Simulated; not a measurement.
# AlNH3 (doublet): inputs that go wrong

2 inputs are run for AlNH3 (doublet) as typed; the log has to tell whether the result can be used and what must change.

Method: the settings change from run to run; program: unnamed code, Gaussian basis.

25 further runs of the same task are left out: 4 for a known fault of the program, 8 that didn't finish, 13 set aside as unsound or not needed.

## Step 1: What is computed

The geometry is a PBE0/def2-TZVP stationary point (not a proven minimum).

5 atoms, charge 0, spin multiplicity 2.

Atoms are counted from 1 here; the program's logs count them from 0.

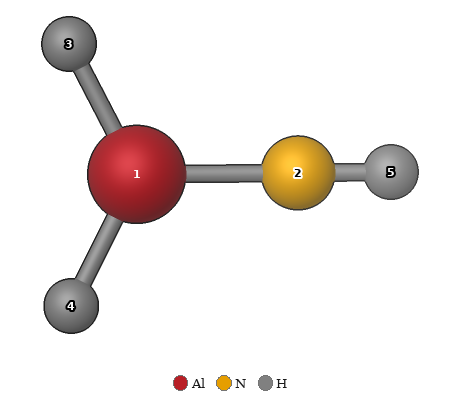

The geometry (aluminium red, nitrogen amber, hydrogen grey); atoms are numbered from 1 in the order of the file.

Geometry (Å):

```xyz
5

Al    0.0000    0.0000    0.5851
N     0.0000    0.0000   -1.1592
H     0.0000    1.4073    1.3050
H     0.0000   -1.4073    1.3050
H     0.0000    0.0000   -2.1640
```

## Step 2: Attempt 1

The input, in.yaml:

```yaml
crystal:
  periodic: [false, false, false]
  atoms:
    - {symbol: Al, position_ang: [0.000000, 0.000000, 0.585096]}
    - {symbol: N, position_ang: [0.000000, 0.000000, -1.159176]}
    - {symbol: H, position_ang: [0.000000, 1.407264, 1.304973]}
    - {symbol: H, position_ang: [0.000000, -1.407264, 1.304973]}
    - {symbol: H, position_ang: [0.000000, 0.000000, -2.164038]}
basis:
  gaussian: {orbitals: 6-31G}
magnetization: {spin_polarized: false, initial_magnetization: 1}
correlation: {active_space: {ras: {orbitals: [5, 1, 16], electrons: 8, max_holes: 2, max_particles: 2}, fixed_orbitals: true}}
accuracy: high
```

The run is started by

```
$ dft run in.yaml --threads 1 --pin off --events-out ev --progress --plain --max-ram 2393MiB
```

Standard output:

```text
Functional definition: HF
  name "HF"
  cite "Fock, Z. Phys. 61, 126 (1930) doi:10.1007/BF01340294"
  parent pbe
  exchange = exact_x
  correlation = 0
662 factors; integrals over basis functions are off by at most 3.7e-9 eV
mean field evaluation 1: about -8103.6752 eV, gradient 3.4e1 eV
mean field evaluation 2: about -8103.6789 eV, gradient 3.4e1 eV
mean field evaluation 4: about -8109.0489 eV, gradient 4.7e0 eV
mean field evaluation 8: about -8109.2886 eV, gradient 1.1e-1 eV
mean field evaluation 16: about -8108.7972 eV, gradient 1.3e-1 eV
mean field evaluation 32: about -8109.2878 eV, gradient 1.8e-1 eV
mean field -8109.28860732 eV, -298.0108596456 hartree, gradient 2.2e-8 eV, S^2 0.750000; 7 other end points of the search recorded, 0 dependent functions left out
reference -8109.28860732 eV, -298.0108596456 hartree; 12, 11 occupied and 16, 17 virtual orbitals, 662 factors
Error: 8 electrons in 22 orbitals form no window around the highest filled level of the reference
```

It took 0.48 s on 1 thread of Arm Neoverse V1, shared host.

**Diagnosis.** The run stopped with an error. The electron count of the restricted space is wrong. Fix: count the correlated electrons again.

## Step 3: Attempt 2

The input, in.yaml:

```yaml
crystal:
  periodic: [false, false, false]
  atoms:
    - {symbol: Al, position_ang: [0.000000, 0.000000, 0.585096]}
    - {symbol: N, position_ang: [0.000000, 0.000000, -1.159176]}
    - {symbol: H, position_ang: [0.000000, 1.407264, 1.304973]}
    - {symbol: H, position_ang: [0.000000, -1.407264, 1.304973]}
    - {symbol: H, position_ang: [0.000000, 0.000000, -2.164038]}
basis:
  gaussian: {orbitals: "6-31G*", fitting: {mean_field: def2-universal-jkfit}}
correlation: {method: fic_mrcisd_q, electrons: valence, active_space: {window: {electrons: 3, orbitals: 3}}}
scf: {lower_state_search: full}
magnetization: {spin_polarized: true, initial_magnetization: 1}
```

The command is unchanged.

Standard output:

```text
Error: invalid value for `correlation.active_space`: it starts from restricted Hartree–Fock orbitals; set hamiltonian.xc: hf without magnetization.spin_polarized
```

Wall time 0.03 s (1 thread of Arm Neoverse V1, shared host).

What is wrong: The run was refused. An active space is asked on unrestricted orbitals. To mend it, drop spin_polarized: true.

## Step 4: Summary

| attempt | level | ended | cause | time |
| --- | --- | --- | --- | --- |
| 1 | CISD/6-31G | stopped by an error | the electron count of the restricted space is wrong | 0.48 s |
| 2 | MRCISD+Q(3,3)/6-31G* | refused | an active space is asked on unrestricted orbitals | 0.03 s |

1 stopped by an error, 1 refused.
